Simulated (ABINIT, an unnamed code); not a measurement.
# A GW chain in ABINIT: NaMgF3 (Pm-3m), part 2 of 3

How does a plane-wave GW calculation on NaMgF3 (Pm-3m) run from the first input to the gap?

ABINIT 10.8.3.22 (patched build); LDA and many-body steps on it, plane waves. Known limits of the many-body steps: not at the basis limit; coarse k mesh.

So far. Step 2 (Ground state): The gap is indirect, with the least direct gap 0.46 eV higher.

### 3. Bands along the symmetry lines

Level of this step: DFT, LDA, plane waves, norm-conserving pseudopotentials (ABINIT).

The cheap functional maps the bands first; the places of the edges decide which points the dearer methods must see.

File run.abi:

```
acell 3*1.0 Angstrom
rprim 
  3.950839000000 0.000000000000 0.000000000000
  0.000000000000 3.950839000000 0.000000000000
  0.000000000000 0.000000000000 3.950839000000
ntypat 3
znucl 11 12 9
natom 5
typat 1 2 3 3 3
xred 
  0.000000000000 0.000000000000 0.000000000000
  0.500000000000 0.500000000000 0.500000000000
  0.500000000000 0.500000000000 0.000000000000
  0.500000000000 0.000000000000 0.500000000000
  0.000000000000 0.500000000000 0.500000000000
pp_dirpath "pseudos"
pseudos "Na.upf, Mg.upf, F.upf"
ecut 38
iscf -2
irdden 1
kptopt 0
nkpt 50
kpt 
  0.00000000 0.00000000 0.00000000
  0.00000000 0.06250000 0.00000000
  0.00000000 0.12500000 0.00000000
  0.00000000 0.18750000 0.00000000
  0.00000000 0.25000000 0.00000000
  0.00000000 0.31250000 0.00000000
  0.00000000 0.37500000 0.00000000
  0.00000000 0.43750000 0.00000000
  0.00000000 0.50000000 0.00000000
  0.06250000 0.50000000 0.00000000
  0.12500000 0.50000000 0.00000000
  0.18750000 0.50000000 0.00000000
  0.25000000 0.50000000 0.00000000
  0.31250000 0.50000000 0.00000000
  0.37500000 0.50000000 0.00000000
  0.43750000 0.50000000 0.00000000
  0.50000000 0.50000000 0.00000000
  0.43750000 0.43750000 0.00000000
  0.37500000 0.37500000 0.00000000
  0.31250000 0.31250000 0.00000000
  0.25000000 0.25000000 0.00000000
  0.18750000 0.18750000 0.00000000
  0.12500000 0.12500000 0.00000000
  0.06250000 0.06250000 0.00000000
  0.00000000 0.00000000 0.00000000
  0.06250000 0.06250000 0.06250000
  0.12500000 0.12500000 0.12500000
  0.18750000 0.18750000 0.18750000
  0.25000000 0.25000000 0.25000000
  0.31250000 0.31250000 0.31250000
  0.37500000 0.37500000 0.37500000
  0.43750000 0.43750000 0.43750000
  0.50000000 0.50000000 0.50000000
  0.43750000 0.50000000 0.43750000
  0.37500000 0.50000000 0.37500000
  0.31250000 0.50000000 0.31250000
  0.25000000 0.50000000 0.25000000
  0.18750000 0.50000000 0.18750000
  0.12500000 0.50000000 0.12500000
  0.06250000 0.50000000 0.06250000
  0.00000000 0.50000000 0.00000000
  0.50000000 0.50000000 0.50000000
  0.50000000 0.50000000 0.43750000
  0.50000000 0.50000000 0.37500000
  0.50000000 0.50000000 0.31250000
  0.50000000 0.50000000 0.25000000
  0.50000000 0.50000000 0.18750000
  0.50000000 0.50000000 0.12500000
  0.50000000 0.50000000 0.06250000
  0.50000000 0.50000000 0.00000000
istwfk *1
nband 27
nbdbuf 2
tolwfr 1e-08
nstep 40
prtwf 0
prtvol 0
indata_prefix "in"
outdata_prefix "out"
tmpdata_prefix "tmp"
```

Launch:

```
$ abinit run.abi > log
```

Numbers of over 12 decimals in the logs are rounded to 6 here.

What it wrote:

```text
.Version 10.8.3.22 of ABINIT. v10.8.2 released Aug 2026.

 Symmetries : space group Pm -3 m (#221); Bravais cP (primitive cubic)
[... echo of the input left out ...]
== DATASET  1 ==================================================================
-   mpi_nproc: 1, omp_nthreads: -1 (-1 if OMP is not activated)

--- !DatasetInfo
iteration_state: {dtset: 1, }
dimensions: {natom: 5, nkpt: 50, mband: 27, nsppol: 1, nspinor: 1, nspden: 1, mpw: 4700, }
cutoff_energies: {ecut:  38.0, pawecutdg:  -1.0, }
electrons: {nelect:   4.00000000E+01, charge:   0.00000000E+00, occopt:   1.00000000E+00, tsmear:   1.00000000E-02, }

 Real(R)+Recip(G) space primitive vectors, cartesian coordinates (Bohr,Bohr^-1):
 R(1)=  7.4660037  0.0000000  0.0000000  G(1)=  0.1339405  0.0000000  0.0000000
 R(2)=  0.0000000  7.4660037  0.0000000  G(2)=  0.0000000  0.1339405  0.0000000
 R(3)=  0.0000000  0.0000000  7.4660037  G(3)=  0.0000000  0.0000000  0.1339405
 Unit cell volume ucvol=  4.1616409E+02 bohr^3
 Angles (23,13,12)=  9.00000000E+01  9.00000000E+01  9.00000000E+01 degrees

 getcut: wavevector=  0.0000  0.0000  0.0000  ngfft=  45  45  45
         ecut(hartree)=     38.000   => boxcut(ratio)=   2.12377

--- Pseudopotential description ------------------------------------------------
- Na Generated using ONCVPSP code by D. R. Hamann
- 11.00000   9.00000  180309                  znucl, zion, pspdat
12 -1012 1 -1 1968                            pspcod,pspxc,lmax,lloc,mmax
     nproj     2     2     0
  pspatm : epsatm=    9.37365322
         --- l  ekb(1:nproj) -->
             0    2.664741   -0.674314
             1   -6.796556   -2.419774
 pspatm: atomic psp has been read  and splines computed

- Mg Generated using ONCVPSP code by D. R. Hamann
- 12.00000  10.00000  180309                  znucl, zion, pspdat
12 -1012 1 -1 1510                            pspcod,pspxc,lmax,lloc,mmax
     nproj     2     2     0
  pspatm : epsatm=    9.23542517
         --- l  ekb(1:nproj) -->
             0    2.239033   -0.828749
[...]
pspatm: atomic psp has been read  and splines computed

- F Generated using ONCVPSP code by D. R. Hamann
-  9.00000   7.00000  201202                  znucl, zion, pspdat
12 -1012 2 -1 824                             pspcod,pspxc,lmax,lloc,mmax
     nproj     2     2     1
  pspatm : epsatm=    4.94580260
         --- l  ekb(1:nproj) -->
[...]
2   -2.364936
 pspatm: atomic psp has been read  and splines computed

--------------------------------------------------------------------------------

================================================================================
 prteigrs : about to open file out_EIG
 Non-SCF case, kpt    1 (  0.00000  0.00000  0.00000), residuals and eigenvalues=
  2.12E-09  1.38E-09  1.26E-09  3.59E-09  9.26E-09  1.32E-09  1.42E-09  3.08E-09
[...]
Non-SCF case, kpt   49 (  0.50000  0.50000  0.06250), residuals and eigenvalues=
[...]
Non-SCF case, kpt   50 (  0.50000  0.50000  0.00000), residuals and eigenvalues=
[...]
-1.2914E-01 -1.1309E-01 -8.5988E-02 -8.5988E-02 -8.4793E-02 -7.8915E-02
 -7.8915E-02 -4.1540E-02  3.3204E-01  3.5422E-01  3.5422E-01  4.2377E-01
[...]
--- !ResultsGS
iteration_state: {dtset: 1, }
comment   : Summary of ground state results
lattice_vectors:
- [  7.4660037,   0.0000000,   0.0000000, ]
- [  0.0000000,   7.4660037,   0.0000000, ]
- [  0.0000000,   0.0000000,   7.4660037, ]
lattice_lengths: [   7.46600,    7.46600,    7.46600, ]
lattice_angles: [ 90.000,  90.000,  90.000, ] # degrees, (23, 13, 12)
lattice_volume:   4.1616409E+02
convergence: {deltae:  0.000E+00, res2:  0.000E+00, residm:  9.989E-09, diffor:  0.000E+00, }
etotal    :  -1.78958197E+02
entropy   :   0.00000000E+00
fermie    :  -4.11580900E-02
cartesian_stress_tensor: null
pressure_GPa: null
xred      :
- [  0.0000E+00,   0.0000E+00,   0.0000E+00, Na]
- [  5.0000E-01,   5.0000E-01,   5.0000E-01, Mg]
- [  5.0000E-01,   5.0000E-01,   0.0000E+00,  F]
- [  5.0000E-01,   0.0000E+00,   5.0000E-01,  F]
- [  0.0000E+00,   5.0000E-01,   5.0000E-01,  F]
cartesian_forces: null
force_length_stats: {min: null, max: null, mean: null, }

 Integrated electronic density in atomic spheres:
 ------------------------------------------------
 Atom  Sphere_radius  Integrated_density
[...]
================================================================================

 ----iterations are completed or convergence reached----

 Mean square residual over all n,k,spin=   45.241E-10; max=  99.890E-10
 reduced coordinates (array xred) for    5 atoms
[...]
cartesian coordinates (angstrom) at end:
    1      0.000000     0.000000     0.000000
    2      1.975420     1.975420     1.975420
    3      1.975420     1.975420     0.000000
    4      1.975420     0.000000     1.975420
    5      0.000000     1.975420     1.975420
 length scales=  1.889726125908  1.889726125908  1.889726125908 bohr
              =  1.000000000000  1.000000000000  1.000000000000 angstroms
 prteigrs : about to open file out_EIG
 Eigenvalues (hartree) for nkpt=  50  k points:
 kpt#   1, nband= 27, wtk=  1.00000, kpt=  0.0000  0.0000  0.0000 (reduced coord)
[...]
kpt#   2, nband= 27, wtk=  1.00000, kpt=  0.0000  0.0625  0.0000 (reduced coord)
[...]
kpt#   3, nband= 27, wtk=  1.00000, kpt=  0.0000  0.1250  0.0000 (reduced coord)
[...]
kpt#  49, nband= 27, wtk=  1.00000, kpt=  0.5000  0.5000  0.0625 (reduced coord)
[...]
0.49851    0.56157    0.56347
 kpt#  50, nband= 27, wtk=  1.00000, kpt=  0.5000  0.5000  0.0000 (reduced coord)
[...]
-0.75009   -0.74603   -0.74603   -0.15959   -0.12914   -0.11309   -0.08599   -0.08599
  -0.08479   -0.07892   -0.07892   -0.04154    0.33204    0.35422    0.35422    0.42377
   0.50477    0.56701    0.57895

== END DATASET(S) ==============================================================
================================================================================

 -outvars: echo values of variables after computation  --------
            nband          27
             nkpt          50
          spgroup         221
 [... the other variables as echoed above ...]

 Calculation completed.
```

Numbers from this step:

```
gap                        : 5.650 eV
k of the valence top       : 0.5, 0.5, 0.5
k of the conduction bottom : 0, 0, 0
least direct gap           : 6.107 eV
```

The gap is 5.650 eV, as in the run before at this level.

The electronic bands at the labelled points (eV, zero at the top of the highest filled band):

```csv
point,band 17,band 18,band 19,band 20,band 21,band 22,band 23,band 24
Γ,-0.64,-0.46,-0.46,-0.46,5.65,12.90,13.17,13.17
X,-1.04,-0.85,-0.53,-0.53,8.59,8.99,14.46,14.46
M,-1.19,-1.03,-1.03,-0.01,10.16,10.76,10.76,12.65
Γ,-0.64,-0.46,-0.46,-0.46,5.65,12.90,13.17,13.17
R,-1.18,0.00,0.00,0.00,9.97,12.49,12.49,12.49
X,-1.04,-0.85,-0.53,-0.53,8.59,8.99,14.46,14.46
jump to R,-1.18,0.00,0.00,0.00,9.97,12.49,12.49,12.49
M,-1.19,-1.03,-1.03,-0.01,10.16,10.76,10.76,12.65
```

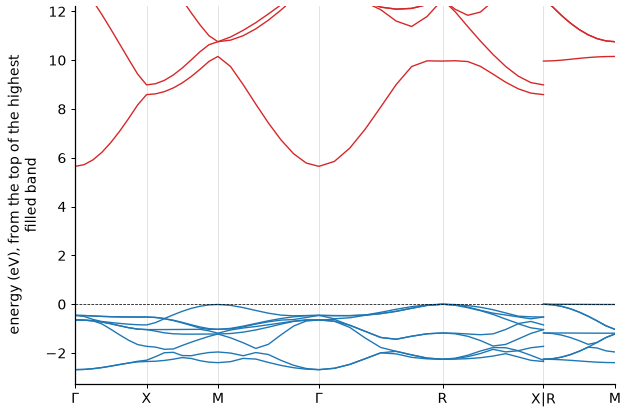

Electronic bands along the path; lines of filled and empty bands in two colours.

### 4. Empty states on the mesh, 2×2×2 mesh, 132 bands

The sums over transitions need many empty states on a uniform mesh; this step solves for them.

File run.abi:

```
acell 3*1.0 Angstrom
rprim 
  3.950839000000 0.000000000000 0.000000000000
  0.000000000000 3.950839000000 0.000000000000
  0.000000000000 0.000000000000 3.950839000000
ntypat 3
znucl 11 12 9
natom 5
typat 1 2 3 3 3
xred 
  0.000000000000 0.000000000000 0.000000000000
  0.500000000000 0.500000000000 0.500000000000
  0.500000000000 0.500000000000 0.000000000000
  0.500000000000 0.000000000000 0.500000000000
  0.000000000000 0.500000000000 0.500000000000
pp_dirpath "pseudos"
pseudos "Na.upf, Mg.upf, F.upf"
ecut 38
ngkpt 2 2 2
nshiftk 1
shiftk 0 0 0
kptopt 1
chksymbreak 0
iscf -2
irdden 1
istwfk *1
nband 132
nbdbuf 12
tolwfr 1e-09
nstep 60
prtvol 0
indata_prefix "in"
outdata_prefix "out"
tmpdata_prefix "tmp"
```

Launch:

```
$ abinit run.abi > log
```

What it wrote:

```text
.Version 10.8.3.22 of ABINIT. v10.8.2 released Aug 2026.

 Symmetries : space group Pm -3 m (#221); Bravais cP (primitive cubic)
[... echo of the input left out ...]
== DATASET  1 ==================================================================
-   mpi_nproc: 1, omp_nthreads: -1 (-1 if OMP is not activated)

--- !DatasetInfo
iteration_state: {dtset: 1, }
dimensions: {natom: 5, nkpt: 4, mband: 132, nsppol: 1, nspinor: 1, nspden: 1, mpw: 4700, }
cutoff_energies: {ecut:  38.0, pawecutdg:  -1.0, }
electrons: {nelect:   4.00000000E+01, charge:   0.00000000E+00, occopt:   1.00000000E+00, tsmear:   1.00000000E-02, }

 Real(R)+Recip(G) space primitive vectors, cartesian coordinates (Bohr,Bohr^-1):
 R(1)=  7.4660037  0.0000000  0.0000000  G(1)=  0.1339405  0.0000000  0.0000000
 R(2)=  0.0000000  7.4660037  0.0000000  G(2)=  0.0000000  0.1339405  0.0000000
 R(3)=  0.0000000  0.0000000  7.4660037  G(3)=  0.0000000  0.0000000  0.1339405
 Unit cell volume ucvol=  4.1616409E+02 bohr^3
 Angles (23,13,12)=  9.00000000E+01  9.00000000E+01  9.00000000E+01 degrees

 getcut: wavevector=  0.0000  0.0000  0.0000  ngfft=  45  45  45
         ecut(hartree)=     38.000   => boxcut(ratio)=   2.12377

--- Pseudopotential description ------------------------------------------------
- Na Generated using ONCVPSP code by D. R. Hamann
- 11.00000   9.00000  180309                  znucl, zion, pspdat
12 -1012 1 -1 1968                            pspcod,pspxc,lmax,lloc,mmax
     nproj     2     2     0
  pspatm : epsatm=    9.37365322
         --- l  ekb(1:nproj) -->
             0    2.664741   -0.674314
             1   -6.796556   -2.419774
 pspatm: atomic psp has been read  and splines computed

- Mg Generated using ONCVPSP code by D. R. Hamann
- 12.00000  10.00000  180309                  znucl, zion, pspdat
12 -1012 1 -1 1510                            pspcod,pspxc,lmax,lloc,mmax
     nproj     2     2     0
  pspatm : epsatm=    9.23542517
         --- l  ekb(1:nproj) -->
             0    2.239033   -0.828749
[...]
pspatm: atomic psp has been read  and splines computed

- F Generated using ONCVPSP code by D. R. Hamann
-  9.00000   7.00000  201202                  znucl, zion, pspdat
12 -1012 2 -1 824                             pspcod,pspxc,lmax,lloc,mmax
     nproj     2     2     1
  pspatm : epsatm=    4.94580260
         --- l  ekb(1:nproj) -->
[...]
2   -2.364936
 pspatm: atomic psp has been read  and splines computed

--------------------------------------------------------------------------------

================================================================================
 prteigrs : about to open file out_EIG
 Non-SCF case, kpt    1 (  0.00000  0.00000  0.00000), residuals and eigenvalues=
  6.48E-10  3.06E-10  1.87E-10  3.07E-10  4.28E-10  2.11E-10  2.54E-10  2.18E-10
  4.14E-11  4.52E-11  1.78E-10  2.05E-10  2.97E-10  3.45E-10  1.30E-10  1.32E-10
  3.41E-10  8.97E-11  1.78E-10  4.03E-10  3.91E-10  7.09E-11  3.04E-10  8.16E-10
[...]
2.35E-08  3.43E-07  7.78E-08  2.71E-07
 -2.6064E+00 -1.7893E+00 -1.4101E+00 -1.4101E+00 -1.4101E+00 -7.7811E-01
 -7.7811E-01 -7.7811E-01 -7.6984E-01 -7.4049E-01 -7.4049E-01 -1.3970E-01
 -1.3970E-01 -1.3970E-01 -6.4842E-02 -6.4842E-02 -6.4842E-02 -5.7933E-02
[...]
2.9583E+00  2.9976E+00  3.0079E+00  3.0079E+00  3.0079E+00  3.0123E+00
  3.0123E+00  3.0123E+00  3.0222E+00  3.0222E+00  3.0376E+00  3.0376E+00
 prteigrs : prtvol=0 or 1, do not print more k-points.

--- !ResultsGS
iteration_state: {dtset: 1, }
comment   : Summary of ground state results
lattice_vectors:
- [  7.4660037,   0.0000000,   0.0000000, ]
- [  0.0000000,   7.4660037,   0.0000000, ]
- [  0.0000000,   0.0000000,   7.4660037, ]
lattice_lengths: [   7.46600,    7.46600,    7.46600, ]
lattice_angles: [ 90.000,  90.000,  90.000, ] # degrees, (23, 13, 12)
lattice_volume:   4.1616409E+02
convergence: {deltae:  0.000E+00, res2:  0.000E+00, residm:  9.975E-10, diffor:  0.000E+00, }
etotal    :  -1.78958197E+02
entropy   :   0.00000000E+00
fermie    :  -4.11580900E-02
cartesian_stress_tensor: null
pressure_GPa: null
xred      :
- [  0.0000E+00,   0.0000E+00,   0.0000E+00, Na]
- [  5.0000E-01,   5.0000E-01,   5.0000E-01, Mg]
- [  5.0000E-01,   5.0000E-01,   0.0000E+00,  F]
- [  5.0000E-01,   0.0000E+00,   5.0000E-01,  F]
- [  0.0000E+00,   5.0000E-01,   5.0000E-01,  F]
cartesian_forces: null
force_length_stats: {min: null, max: null, mean: null, }

 Integrated electronic density in atomic spheres:
 ------------------------------------------------
 Atom  Sphere_radius  Integrated_density
[...]
================================================================================

 ----iterations are completed or convergence reached----

 Mean square residual over all n,k,spin=   31.436E-11; max=  99.750E-11
 reduced coordinates (array xred) for    5 atoms
[...]
0.500000000000      0.000000000000      0.500000000000
       0.000000000000      0.500000000000      0.500000000000

 cartesian coordinates (angstrom) at end:
    1      0.000000     0.000000     0.000000
    2      1.975420     1.975420     1.975420
    3      1.975420     1.975420     0.000000
    4      1.975420     0.000000     1.975420
    5      0.000000     1.975420     1.975420
 length scales=  1.889726125908  1.889726125908  1.889726125908 bohr
              =  1.000000000000  1.000000000000  1.000000000000 angstroms
 prteigrs : about to open file out_EIG
 Eigenvalues (hartree) for nkpt=   4  k points:
 kpt#   1, nband=132, wtk=  0.12500, kpt=  0.0000  0.0000  0.0000 (reduced coord)
[...]
2.71947    2.71947    2.86449    2.90233    2.90233    2.90233    2.95833    2.95833
   2.95833    2.99764    3.00789    3.00789    3.00789    3.01231    3.01231    3.01231
   3.02216    3.02216    3.03758    3.03758
 prteigrs : prtvol=0 or 1, do not print more k-points.

== END DATASET(S) ==============================================================
================================================================================

 -outvars: echo values of variables after computation  --------
            nband         132
             nkpt           4
          spgroup         221
 [... the other variables as echoed above ...]

 Calculation completed.
```

This step gave:

| Property | Result |
| --- | --- |
| gap | 5.650 eV |
| k of the valence top | 0.5, 0.5, 0.5 |
| k of the conduction bottom | 0, 0, 0 |
| least direct gap | 6.107 eV |
| k points computed | 4 |
| lowest point of the top converged band, above the valence top | 76.8599 eV |

On this mesh the gap is 5.650 eV.

### 5. Screening, 2×2×2 mesh, 120 bands, screening to 176.9 eV

The RPA dielectric matrix is built and inverted for each q.

This step: RPA screening on LDA, plane waves, norm-conserving pseudopotentials.

run.abi, as its differences from that of step 4:

```diff
@@ -23,10 +23,11 @@
 chksymbreak 0
-iscf -2
-irdden 1
 istwfk *1
-nband 132
-nbdbuf 12
-tolwfr 1e-09
-nstep 60
-prtvol 0
+occopt 1
+irdwfk 1
+optdriver 3
+nband 120
+ecuteps 6.5
+inclvkb 2
+awtr 1
+symchi 1
 indata_prefix "in"
```

Launch:

```
$ abinit run.abi > log
```

What it wrote:

```text
.Version 10.8.3.22 of ABINIT. v10.8.2 released Aug 2026.

 Symmetries : space group Pm -3 m (#221); Bravais cP (primitive cubic)
[... echo of the input left out ...]
== DATASET  1 ==================================================================
-   mpi_nproc: 1, omp_nthreads: -1 (-1 if OMP is not activated)

--- !DatasetInfo
iteration_state: {dtset: 1, }
dimensions: {natom: 5, nkpt: 4, mband: 120, nsppol: 1, nspinor: 1, nspden: 1, mpw: 4700, }
cutoff_energies: {ecut:  38.0, pawecutdg:  -1.0, }
electrons: {nelect:   4.00000000E+01, charge:   0.00000000E+00, occopt:   1.00000000E+00, tsmear:   1.00000000E-02, }

 SCREENING: Calculation of the susceptibility and dielectric matrices

 Based on a program developped by R.W. Godby, V. Olevano, G. Onida, and L. Reining.
 Incorporated in ABINIT by V. Olevano, G.-M. Rignanese, and M. Torrent.
.Using double precision arithmetic ; gwpc =  8

[... cell and pseudopotentials left out ...]
--------------------------------------------------------------------------------

 ==== K-mesh for the wavefunctions ====
 Number of points in the irreducible wedge :     4
[... list of points left out ...]
 Together with 48 symmetry operations and time-reversal symmetry
 yields     8 points in the full Brillouin Zone.

 ==== Q-mesh for the screening function ====
 Number of points in the irreducible wedge :     4
[... list of points left out ...]
 Together with 48 symmetry operations and time-reversal symmetry
 yields     8 points in the full Brillouin Zone.

 setmesh: FFT mesh size selected  =    30x   30x   30
          total number of points  =        27000

 vcoul_init : cutoff-mode = AUXILIARY_FUNCTION
 q-points for optical limit:   1
     1)      0.000010    0.000020    0.000030

- screening: taking advantage of time-reversal symmetry
- Maximum band index for partially occupied states nbvw = 20
- Remaining bands to be divided among processors   nbcw = 100
- Number of bands treated by each node ~100

 Number of electrons calculated from density =   40.0000; Expected =   40.0000
 average of density, n =  0.096116
 r_s =    1.3543
 omega_plasma =   29.9057 [eV]

 calculating chi0 at frequencies [eV] :
  1    0.000000E+00    0.000000E+00
  2    0.000000E+00    2.990565E+01

--------------------------------------------------------------------------------
  q-point number  1        q = ( 0.000000, 0.000000, 0.000000) [r.l.u.]
--------------------------------------------------------------------------------
[... chi0 elements left out ...]
 For q-point:  0.000010 0.000020 0.000030
  dielectric constant =   1.9655
  dielectric constant without local fields =   2.0699

  Average fulfillment of the sum rule on Im[epsilon] for q-point    1 :     49.19  [%]
[... wings left out ...]
  q-point number  2        q = ( 0.500000, 0.000000, 0.000000) [r.l.u.]
--------------------------------------------------------------------------------
[... chi0 elements left out ...]
  Average fulfillment of the sum rule on Im[epsilon] for q-point    2 :     55.61  [%]

 [... 2 further q-points ...]
```

Numbers from this step:

```
ε∞ with local fields, on this mesh, along the program's q direction : 1.966
the same without local fields                                       : 2.070
plasma frequency                                                    : 29.91 eV
plane waves in the screening matrix                                 : 341
```

Local fields lower ε∞ by 5 %. On a Γ-centred mesh this coarse the value itself is usually too large, while a short band sum pulls it down.

(Continued in part 3 of 3.)

[Paths, hosts, dates, memory and timing lines, banners, echoed tables and standing remarks are left out of the program output.]

[Logs are printed without paths, hosts, clocks, repeated set-up lines and the standing remarks that a program may print on its own settings, such as how far it seeks lower states.]

[Runs of the session that timed out or met a known fault of the program may be left out.]

[Hosts, paths, dates, database ids (printed as entryN), source tags and the programs' standing remarks are cut or masked in the printed files.]

[G0W0 gaps are taken among the corrected bands and points alone; a level outside them can change the order at an edge.]

[Where the unnamed code stands beside ABINIT at settings called matched, ABINIT's density can come from a denser mesh and the files from another edition; pairs whose starting gaps differed by over 0.03 eV were left out, so agreement reads better than it is.]
